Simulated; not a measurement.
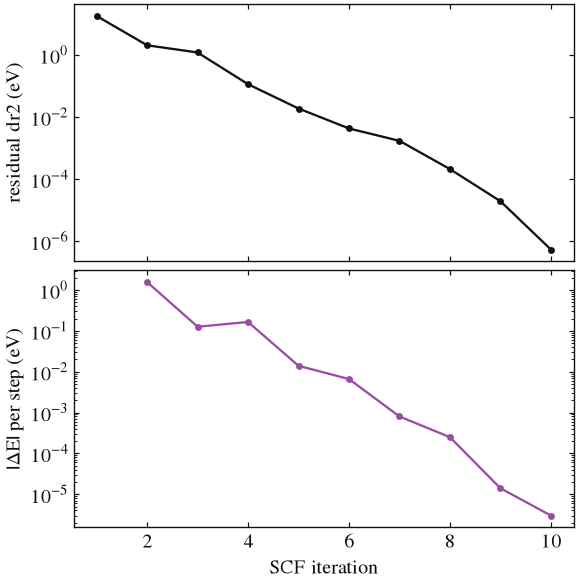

The plot shows the SCF iterations of a calculation: density residual dr2, step-to-step change of the Harris–Foulkes energy.

LaHfO (3 atoms in the cell), run with an electronic-structure code.

```
crystal:
  lattice:
    - [3.8330961888, 0.0, 0.0]
    - [-1.9165480944, 3.3195586746, 0.0]
    - [0.0, 0.0, 6.454818244]
  atoms:
    - { symbol: La, position: [0.6666666667, 0.3333333333, 0.0] }
    - { symbol: Hf, position: [0.0, 0.0, 0.5] }
    - { symbol: O, position: [0.3333333333, 0.6666666667, 0.0] }
basis:
  ecutwfc: 420
kpoints:
  mp_grid: { grid: [12, 12, 8] }
hamiltonian:
  xc: pbe
  pseudopotentials: { kind: paw_fr }
scf:
  occupations: { method: gaussian, width: 0.1 }
output:
  forces: true
  eigenvalues: true
  stress: true
magnetization:
  noncollinear: true
  spin_orbit: true
```

Launched with:
```bash
dft run input.yaml --threads 1 --pin off --max-ram 2560MiB --backend cpu --events-out ev --progress --plain --runs-dir out
```

Question: How did this run end?

Answer: It did not finish: the time limit cut it off after 10 iterations. The residual is still falling at the last step (down to 5 × 10⁻⁷).

Timing: the run behind this (3 atoms in its input) was stopped at its time limit after 2.3 min of wall time on one thread of Arm Neoverse V2, with a peak memory of 0.98 GiB. The host was shared with other jobs. The program was a development build.
